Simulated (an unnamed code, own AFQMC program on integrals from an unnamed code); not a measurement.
**CH2Si (singlet): AFQMC on the coupled-cluster ladder at distance Si1–C2 = 5.698 Å, cc-pVDZ**

How near does AFQMC come to the top of the ladder for CH2Si (singlet)?

The runs use the unnamed code, Gaussian basis, and an in-house AFQMC program on its integrals; all values are calculated; cc-pVDZ, frozen cores.

The runs, in order: PBE (unrestricted); r2SCAN (unrestricted); PBE0 (unrestricted); B3LYP (unrestricted); wB97M-V (unrestricted); B2PLYP (unrestricted); CCSD(T) on RHF; CCSDT(Q) on RHF; Phaseless AFQMC, CISD trial on RHF; Phaseless AFQMC, single-determinant trial on RHF; UHF; CCSD(T) on UHF; CCSDT(Q) on UHF; Phaseless AFQMC, CISD trial on UHF; Phaseless AFQMC, single-determinant trial on UHF.

5 further runs of the same task are left out: 5 that didn't finish.

### 1 What is computed

The geometry derives from a PBE0/def2-TZVP stationary point (not a proven minimum). One bond is set to the value named and the two fragments are kept rigid.

4 atoms, charge 0, spin multiplicity 1.

Atoms are counted from 1 here; the program's logs count them from 0.

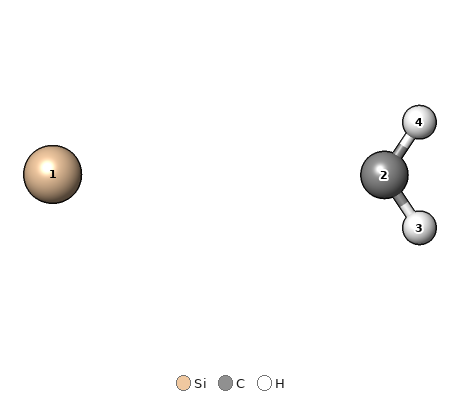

The structure; silicon light orange, carbon grey, hydrogen white; atoms are numbered from 1 in the order of the file.

### 2 PBE (unrestricted)

The input, in.yaml:

```yaml
crystal:
  periodic: [false, false, false]
  atoms:
    - {symbol: Si, position_ang: [0.000000, 0.000000, 4.574284]}
    - {symbol: C, position_ang: [0.000000, 0.000000, -1.123716]}
    - {symbol: H, position_ang: [0.000000, -0.909276, -1.725284]}
    - {symbol: H, position_ang: [0.000000, 0.909276, -1.725284]}
basis:
  gaussian: {orbitals: cc-pVDZ}
magnetization: {spin_polarized: true, initial_magnetization: 0}
hamiltonian: {xc: {name: PBE}}
output: {orbitals: {seedname: orbitals}}
```

The run is started by

```sh
$ dft run in.yaml --threads 1 --pin off --events-out ev --progress --plain --max-ram 1382MiB
```

Standard output:

```text
Functional definition: PBE
  name "PBE"
  cite "Perdew, Burke & Ernzerhof, Phys. Rev. Lett. 77, 3865 (1996) doi:10.1103/PhysRevLett.77.3865"
  parent pbe
  parameter kappa = 0.804
  parameter beta = 0.06672455060314922
  exchange = pbe_x(kappa = kappa, mu = beta*pi^2/3)
  correlation = pbe_c(beta = beta)
406 factors; integrals over basis functions are off by at most 5.6e-4 eV
mean field evaluation 1: about -8890.1277 eV, gradient 5.7e1 eV
mean field evaluation 2: about -8539.5869 eV, gradient 6.9e1 eV
mean field evaluation 4: about -8776.2891 eV, gradient 8.2e1 eV
mean field evaluation 8: about -8931.2017 eV, gradient 2.5e0 eV
mean field evaluation 16: about -8931.7330 eV, gradient 5.5e-5 eV
mean field evaluation 32: about -8933.0991 eV, gradient 1.3e-2 eV
mean field evaluation 64: about -8933.0992 eV, gradient 2.9e-6 eV
mean field evaluation 96: about -8933.5601 eV, gradient 4.3e-4 eV
mean field evaluation 128: about -8933.5575 eV, gradient 3.8e-2 eV
mean field evaluation 160: about -8933.5582 eV, gradient 3.9e-2 eV
mean field evaluation 192: about -8933.5598 eV, gradient 1.1e-2 eV
mean field evaluation 224: about -8933.0062 eV, gradient 8.4e-1 eV
mean field evaluation 256: about -8932.5787 eV, gradient 1.7e-2 eV
mean field -8933.56008240 eV, -328.3022776436 hartree, gradient 1.4e-6 eV, S^2 2.007526; 17 other end points of the search recorded, 0 dependent functions left out
reference -8933.56011687 eV, -328.3022789105 hartree; 11, 11 occupied and 31, 31 virtual orbitals, 406 factors
Total energy: -8933.56011687 eV, -328.3022789105 hartree
```

Run time: 12 s. Hardware: 1 thread of AMD EPYC 7R13 (Zen 3), shared host.

From the report: ⟨S²⟩ of the determinant 2.008 (pure singlet: 0.00). The determinant is far from a pure spin state, so its energy mixes those of several spin states (harmless only where they are near-degenerate, as at dissociation).

### 3 r2SCAN (unrestricted)

in.yaml: that of step 2 with these lines changed.

```diff
@@ -10,3 +10,2 @@
 magnetization: {spin_polarized: true, initial_magnetization: 0}
-hamiltonian: {xc: {name: PBE}}
-output: {orbitals: {seedname: orbitals}}
+hamiltonian: {xc: {name: r2SCAN}}
```

The command is unchanged.

Standard output (excerpt; [...] marks lines left out):

```text
Functional definition: r2SCAN
  name "r2SCAN"
  cite "Furness, Kaplan, Ning, Perdew & Sun, J. Phys. Chem. Lett. 11, 8208 (2020) doi:10.1021/acs.jpclett.0c02405"
  cite "Furness, Kaplan, Ning, Perdew & Sun, J. Phys. Chem. Lett. 11, 9248 (2020) doi:10.1021/acs.jpclett.0c03077"
  parent r2scan
[...]
406 factors; integrals over basis functions are off by at most 5.6e-4 eV
[...]
mean field -8937.98761911 eV, -328.4649866167 hartree, gradient 6.4e-7 eV, S^2 2.014514; 16 other end points of the search recorded, 0 dependent functions left out
reference -8937.98763087 eV, -328.4649870490 hartree; 11, 11 occupied and 31, 31 virtual orbitals, 406 factors
Total energy: -8937.98763087 eV, -328.4649870490 hartree
```

It took 38 s on 1 thread of AMD EPYC 7R13 (Zen 3), shared host.

From the report: ⟨S²⟩ of the determinant 2.015 (pure singlet: 0.00). The determinant is far from a pure spin state, so its energy mixes those of several spin states (harmless only where they are near-degenerate, as at dissociation).

### 4 PBE0 (unrestricted)

in.yaml: that of step 3 with these lines changed.

```diff
@@ -10,2 +10,3 @@
 magnetization: {spin_polarized: true, initial_magnetization: 0}
-hamiltonian: {xc: {name: r2SCAN}}
+hamiltonian: {xc: {name: PBE0}}
+output: {orbitals: {seedname: orbitals}}
```

Same command.

Standard output (excerpt; [...] marks lines left out):

```text
Functional definition: PBE0
  name "PBE0"
  cite "Adamo & Barone, J. Chem. Phys. 110, 6158 (1999) doi:10.1063/1.478522"
  cite "Perdew, Burke & Ernzerhof, Phys. Rev. Lett. 77, 3865 (1996) doi:10.1103/PhysRevLett.77.3865"
  parent pbe
[...]
406 factors; integrals over basis functions are off by at most 5.6e-4 eV
[...]
mean field -8934.67856501 eV, -328.3433811216 hartree, gradient 1.0e-6 eV, S^2 2.009416; 9 other end points of the search recorded, 0 dependent functions left out
reference -8934.67859094 eV, -328.3433820743 hartree; 11, 11 occupied and 31, 31 virtual orbitals, 406 factors
Total energy: -8934.67859094 eV, -328.3433820743 hartree
```

Run time: 8.5 s. Hardware: 1 thread of AMD EPYC 7R13 (Zen 3), shared host.

From the report: ⟨S²⟩ of the determinant 2.009 (pure singlet: 0.00). The determinant is far from a pure spin state, so its energy mixes those of several spin states (harmless only where they are near-degenerate, as at dissociation).

### 5 B3LYP (unrestricted)

in.yaml: that of step 4 with these lines changed.

```diff
@@ -10,3 +10,2 @@
 magnetization: {spin_polarized: true, initial_magnetization: 0}
-hamiltonian: {xc: {name: PBE0}}
-output: {orbitals: {seedname: orbitals}}
+hamiltonian: {xc: {name: B3LYP}}
```

Same command.

Standard output (excerpt; [...] marks lines left out):

```text
Functional definition: B3LYP
  name "B3LYP"
  cite "Stephens, Devlin, Chabalowski & Frisch, J. Phys. Chem. 98, 11623 (1994) doi:10.1021/j100096a001"
  cite "Becke, Phys. Rev. A 38, 3098 (1988) doi:10.1103/PhysRevA.38.3098"
  cite "Lee, Yang & Parr, Phys. Rev. B 37, 785 (1988) doi:10.1103/PhysRevB.37.785"
  cite "Vosko, Wilk & Nusair, Can. J. Phys. 58, 1200 (1980) doi:10.1139/p80-159"
[...]
406 factors; integrals over basis functions are off by at most 5.6e-4 eV
[...]
mean field -8939.90390825 eV, -328.5354089437 hartree, gradient 1.9e-6 eV, S^2 2.007034; 15 other end points of the search recorded, 0 dependent functions left out
reference -8939.90413671 eV, -328.5354173393 hartree; 11, 11 occupied and 31, 31 virtual orbitals, 406 factors
Total energy: -8939.90413671 eV, -328.5354173393 hartree
```

Run time: 14 s. Hardware: 1 thread of AMD EPYC 7R13 (Zen 3), shared host.

From the report: ⟨S²⟩ of the determinant 2.007 (pure singlet: 0.00). The determinant is far from a pure spin state, so its energy mixes those of several spin states (harmless only where they are near-degenerate, as at dissociation).

### 6 wB97M-V (unrestricted)

in.yaml: that of step 5 with these lines changed.

```diff
@@ -10,2 +10,3 @@
 magnetization: {spin_polarized: true, initial_magnetization: 0}
-hamiltonian: {xc: {name: B3LYP}}
+hamiltonian: {xc: {name: wB97M-V}}
+output: {orbitals: {seedname: orbitals}}
```

Launched as before.

Standard output (excerpt; [...] marks lines left out):

```text
Functional definition: wB97M-V
  name "wB97M-V"
  cite "Mardirossian & Head-Gordon, J. Chem. Phys. 144, 214110 (2016) doi:10.1063/1.4952647"
  cite "Becke, J. Chem. Phys. 107, 8554 (1997) doi:10.1063/1.475007"
  cite "Vydrov & Van Voorhis, J. Chem. Phys. 133, 244103 (2010) doi:10.1063/1.3521275"
  # Of w^i u^j: cxij and so on, Table III.
[...]
  gx(w, u) = 1 - cx + cx01*u + cx10*w
  gss(w, u) = css00 + css04*u^4 + css10*w + css20*w^2 + css43*w^4*u^3
  gos(w, u) = cos00 + cos10*w + (cos20 + cos21*u)*w^2 + (cos60 + cos61*u)*w^6
[...]
      + integral(e_c_pw_mod_opposite_spin*gos(b97_w_opposite, b97_u_opposite)) + vv10(b, c)
406 factors; integrals over basis functions are off by at most 5.6e-4 eV
142 factors; integrals over basis functions are off by at most 1.4e-5 eV
[...]
mean field -8937.98617825 eV, -328.4649336659 hartree, gradient 1.6e-6 eV, S^2 2.005035; 5 other end points of the search recorded, 0 dependent functions left out
reference -8937.98621494 eV, -328.4649350145 hartree; 11, 11 occupied and 31, 31 virtual orbitals, 406 factors
Total energy: -8937.98621494 eV, -328.4649350145 hartree
```

It took 30 s on 1 thread of AMD EPYC 7R13 (Zen 3), shared host.

From the report: ⟨S²⟩ of the determinant 2.005 (pure singlet: 0.00). The determinant is far from a pure spin state, so its energy mixes those of several spin states (harmless only where they are near-degenerate, as at dissociation).

### 7 B2PLYP (unrestricted)

in.yaml: that of step 6 with these lines changed.

```diff
@@ -10,3 +10,3 @@
 magnetization: {spin_polarized: true, initial_magnetization: 0}
-hamiltonian: {xc: {name: wB97M-V}}
-output: {orbitals: {seedname: orbitals}}
+hamiltonian: {xc: {name: B2PLYP}}
+correlation: {electrons: outside_noble_gas}
```

Same command.

Standard output (excerpt; [...] marks lines left out):

```text
Functional definition: B2PLYP
  name "B2PLYP"
  cite "Grimme, J. Chem. Phys. 124, 034108 (2006) doi:10.1063/1.2148954"
  cite "Becke, Phys. Rev. A 38, 3098 (1988) doi:10.1103/PhysRevA.38.3098"
  cite "Lee, Yang & Parr, Phys. Rev. B 37, 785 (1988) doi:10.1103/PhysRevB.37.785"
[...]
406 factors; integrals over basis functions are off by at most 5.6e-4 eV
[...]
mean field -8933.50224946 eV, -328.3001523225 hartree, gradient 4.1e-10 eV, S^2 2.011250; 9 other end points of the search recorded, 0 dependent functions left out
6 core orbitals not correlated: weight in the atoms' cores, before any rotation towards them, 1.000 or more for the frozen orbitals, at most 0.000 for the correlated occupied ones
reference -8933.50239497 eV, -328.3001576697 hartree; 5, 5 occupied and 31, 31 virtual orbitals, 406 factors
second order -4.67419233 eV of doubles, -0.00000000 eV of singles
Total energy: -8934.76442690 eV, -328.3465364877 hartree
```

Run time: 14 s. Hardware: 1 thread of AMD EPYC 7R13 (Zen 3), shared host.

From the report: ⟨S²⟩ of the determinant 2.011 (pure singlet: 0.00). The determinant is far from a pure spin state, so its energy mixes those of several spin states (harmless only where they are near-degenerate, as at dissociation).

### 8 CCSD(T) on RHF

in.yaml: that of step 7 with these lines changed.

```diff
@@ -9,4 +9,3 @@
   gaussian: {orbitals: cc-pVDZ}
-magnetization: {spin_polarized: true, initial_magnetization: 0}
-hamiltonian: {xc: {name: B2PLYP}}
-correlation: {electrons: outside_noble_gas}
+magnetization: {spin_polarized: false}
+correlation: {method: ccsd_t, electrons: outside_noble_gas, hamiltonian_folder: ham}
```

Launched as before.

Standard output (excerpt; [...] marks lines left out):

```text
Functional definition: HF
  name "HF"
  cite "Fock, Z. Phys. 61, 126 (1930) doi:10.1007/BF01340294"
  parent pbe
[...]
406 factors; integrals over basis functions are off by at most 5.6e-4 eV
[...]
mean field -8916.25420674 eV, -327.6662984436 hartree, gradient 2.1e-6 eV, S^2 0.000000; 13 other end points of the search recorded, 0 dependent functions left out; unrestricted orbitals would lower it
[...]
determinant -8916.25420674 eV, -327.6662984436 hartree, with singles and doubles -8922.28485127 eV, -327.8879205424 hartree
determinant -8916.25270632 eV, -327.6662433041 hartree, with singles and doubles -8922.28403693 eV, -327.8878906158 hartree
determinant -8916.18007100 eV, -327.6635740052 hartree, with singles and doubles -8922.23942096 eV, -327.8862510091 hartree
determinant -8916.25420674 eV, -327.6662984436 hartree, with singles and doubles -8922.30181992 eV, -327.8885441285 hartree
determinant -8916.25270632 eV, -327.6662433041 hartree, with singles and doubles -8922.30102028 eV, -327.8885147425 hartree
determinant -8916.18007100 eV, -327.6635740052 hartree, with singles and doubles -8922.25835862 eV, -327.8869469553 hartree
[...]
unrestricted determinant -8919.10246403 eV, -327.7709699683 hartree, S^2 2.0230
6 core orbitals not correlated: weight in the atoms' cores, before any rotation towards them, 1.000 or more for the frozen orbitals, at most 0.000 for the correlated occupied ones
reference -8916.25420674 eV, -327.6662984436 hartree; 5, 5 occupied and 31, 31 virtual orbitals, 406 factors
second order -4.45992286 eV of doubles, -0.00000000 eV of singles
cycle   1  -6.04761207 eV  change    1.1e-6 eV  update   5.3e-6
[...]
cycle   4  -6.04762593 eV  change   -5.1e-6 eV  update   3.6e-6
perturbative correction -0.15509307 eV, -0.0056995653 hartree
Total energy: -8922.45692574 eV, -327.8942441625 hartree
```

Wall time 3 s (1 thread of AMD EPYC 7R13 (Zen 3), shared host).

From the report: correlation -6.2027 eV; T1 0.010; largest double amplitude 0.35.

This run also writes the integrals to the folder ham.

### 9 CCSDT(Q) on RHF

in.yaml: that of step 8 with these lines changed.

```diff
@@ -10,2 +10,2 @@
 magnetization: {spin_polarized: false}
-correlation: {method: ccsd_t, electrons: outside_noble_gas, hamiltonian_folder: ham}
+correlation: {method: ccsdt_q, electrons: outside_noble_gas}
```

Launched as before.

Standard output:

```text
Functional definition: HF
  name "HF"
  cite "Fock, Z. Phys. 61, 126 (1930) doi:10.1007/BF01340294"
  parent pbe
  exchange = exact_x
  correlation = 0
728 factors; integrals over basis functions are off by at most 2.4e-7 eV
mean field evaluation 1: about -8885.6604 eV, gradient 5.0e1 eV
mean field evaluation 2: about -8885.6606 eV, gradient 5.0e1 eV
mean field evaluation 4: about -8915.2054 eV, gradient 1.7e1 eV
mean field evaluation 8: about -8916.2530 eV, gradient 2.2e-1 eV
mean field evaluation 16: about -8916.2528 eV, gradient 2.1e-1 eV
mean field evaluation 32: about -8916.2542 eV, gradient 4.1e-5 eV
mean field evaluation 64: about -8916.1865 eV, gradient 2.2e-1 eV
mean field evaluation 96: about -8916.2282 eV, gradient 4.8e-1 eV
mean field evaluation 128: about -8902.8701 eV, gradient 1.1e1 eV
mean field evaluation 160: about -8915.8189 eV, gradient 6.6e0 eV
mean field evaluation 192: about -8912.5850 eV, gradient 5.7e-2 eV
mean field evaluation 224: about -8916.1804 eV, gradient 1.2e-1 eV
mean field evaluation 256: about -8900.0722 eV, gradient 1.7e-1 eV
mean field evaluation 288: about -8899.9523 eV, gradient 1.1e-2 eV
mean field evaluation 320: about -8896.0451 eV, gradient 2.0e-1 eV
mean field evaluation 352: about -8896.5152 eV, gradient 6.0e-1 eV
mean field evaluation 384: about -8896.3233 eV, gradient 3.3e-2 eV
mean field evaluation 416: about -8892.3717 eV, gradient 3.1e-3 eV
mean field evaluation 448: about -8887.3214 eV, gradient 3.2e-3 eV
mean field evaluation 480: about -8912.5850 eV, gradient 5.7e-2 eV
mean field evaluation 512: about -8912.4066 eV, gradient 6.5e0 eV
mean field -8916.25421095 eV, -327.6662985983 hartree, gradient 2.2e-6 eV, S^2 0.000000; 13 other end points of the search recorded, 0 dependent functions left out; unrestricted orbitals would lower it
[... 10 lines left out ...]
determinant -8916.25421095 eV, -327.6662985983 hartree, with singles and doubles -8922.28487303 eV, -327.8879213418 hartree
determinant -8916.25271023 eV, -327.6662434476 hartree, with singles and doubles -8922.28405544 eV, -327.8878912960 hartree
determinant -8916.18010169 eV, -327.6635751332 hartree, with singles and doubles -8922.23946434 eV, -327.8862526032 hartree
determinant -8916.25421095 eV, -327.6662985983 hartree, with singles and doubles -8922.30184689 eV, -327.8885451198 hartree
determinant -8916.25271023 eV, -327.6662434476 hartree, with singles and doubles -8922.30104916 eV, -327.8885158037 hartree
determinant -8916.18010169 eV, -327.6635751332 hartree, with singles and doubles -8922.25840322 eV, -327.8869485942 hartree
unrestricted determinant -8919.10247556 eV, -327.7709703922 hartree, S^2 2.0230
6 core orbitals not correlated: weight in the atoms' cores, before any rotation towards them, 1.000 or more for the frozen orbitals, at most 0.000 for the correlated occupied ones
[... 1 line left out ...]
second order -4.45996595 eV of doubles, -0.00000000 eV of singles
[... 336 lines left out ...]
the amplitudes didn't converge, or were refused; trying again from the screening CCSD amplitudes
[... 343 lines left out ...]
Error: not converged in 300 cycles: update norm 3.765e-3, energy change 4.802e-3 eV, smallest ratio of the change in the update to the step in singles and doubles: 6.5e-7
```

Wall time 70 s (1 thread of AMD EPYC 7R13 (Zen 3), shared host).

The run did not converge; it gives no energy for the table.

### 10 Phaseless AFQMC, CISD trial on RHF

It reads the integrals that the CCSD(T) run on this determinant wrote.

The run is started by

```sh
$ afqmc ham --method phaseless --trial cisd --walkers 60 --populations 1 --least-time 40 --time-step 0.005 --steps-per-block 50 --equilibration-blocks 40 --max-blocks 300 --target-error 0.00076 --factor-cut 1e-05 --seed 2757 --release-times 0.24,0.51,0.99,1.62,2.4 --release-step 0.03 --release-every 4 --taylor-order 6
```

Standard output:

```text
orbitals 36  electrons 5 5  factors 237 of 406
reference energy -327.66629844 Eh
CCSD correlation -0.22224684 Eh in 26 cycles, weight of the determinant in the CISD state 0.7153
energy of the start -327.888545 Eh
 block  time / (1/Eh)  mean weight  energy / Eh
     1     0.250  0.9995  -327.884414
     2     0.500  1.0011  -327.884598
     3     0.750  1.0004  -327.885091
     4     1.000  1.0008  -327.885663
     5     1.250  1.0004  -327.887992
     6     1.500  0.9985  -327.888088
     7     1.750  1.0010  -327.888563
     8     2.000  0.9986  -327.887728
     9     2.250  1.0004  -327.891168
    10     2.500  0.9992  -327.892583
    17     4.250  0.9995  -327.885565
    25     6.250  0.9959  -327.892396
    33     8.250  1.0002  -327.900007
    41    10.250  1.0005  -327.894084
    49    12.250  1.0001  -327.897392
    57    14.250  1.0019  -327.891915
    65    16.250  1.0013  -327.892919
    73    18.250  0.9966  -327.879202
    81    20.250  0.9998  -327.892027
    89    22.250  1.0025  -327.887802
    97    24.250  1.0010  -327.891710
   105    26.250  0.9996  -327.902217
   113    28.250  1.0002  -327.894911
   121    30.250  1.0012  -327.891833
   129    32.250  0.9985  -327.893024
   137    34.250  1.0003  -327.889181
   145    36.250  1.0012  -327.951405
   153    38.250  1.0005  -327.893545
   161    40.250  1.0028  -327.895142
   169    42.250  1.0016  -327.892501
   177    44.250  0.9993  -327.900103
   185    46.250  0.9996  -327.895182
   193    48.250  1.0001  -327.904326
   201    50.250  1.0008  -327.926032
   209    52.250  1.0007  -327.914032
   217    54.250  0.9949  -327.894992
   225    56.250  0.9974  -327.891377
   233    58.250  0.9987  -327.896481
   241    60.250  1.0006  -327.888279
   249    62.250  0.9995  -327.896235
   257    64.250  1.0023  -327.900675
   265    66.250  0.9994  -327.902091
   273    68.250  1.0005  -327.889875
   281    70.250  0.9959  -327.881088
   289    72.250  1.0012  -327.893054
   297    74.250  0.9998  -327.895826
   305    76.250  1.0020  -327.886789
   313    78.250  1.0016  -327.895517
   321    80.250  1.0015  -327.906068
   329    82.250  1.0006  -327.906888
   337    84.250  0.9997  -327.896374
blocks merged  error / Eh  count
     1  0.000577  300
     2  0.000705  150
     4  0.000821  75
     8  0.000888  37
    16  0.001093  18
    32  0.001377  9
released: time / (1/Eh)  energy / Eh  error  mean overlap
  0.24  -327.894031  0.001282  0.9997
  0.51  -327.893054  0.001530  1.0024
  0.99  -327.894383  0.001463  0.9967
  1.62  -327.897673  0.001978  0.9808
  2.40  -327.896554  0.002752  0.9936
energy -327.895296 +/- 0.001093 Eh
```

Energy -8922.4856 ± 0.0297 eV. Caveats: constraint bias not in the error. The error still grows with block length (0.0242 to 0.0375 eV), so the bar may be too small.

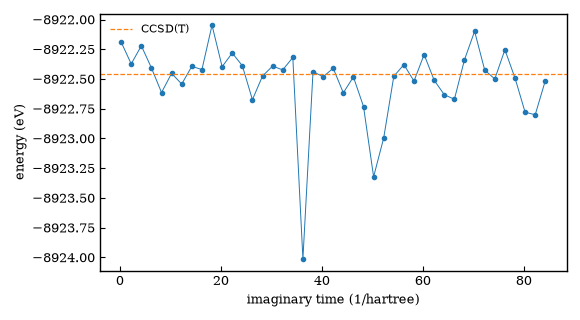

Block energies along the walk.

(Continued in part 2 of 2.)
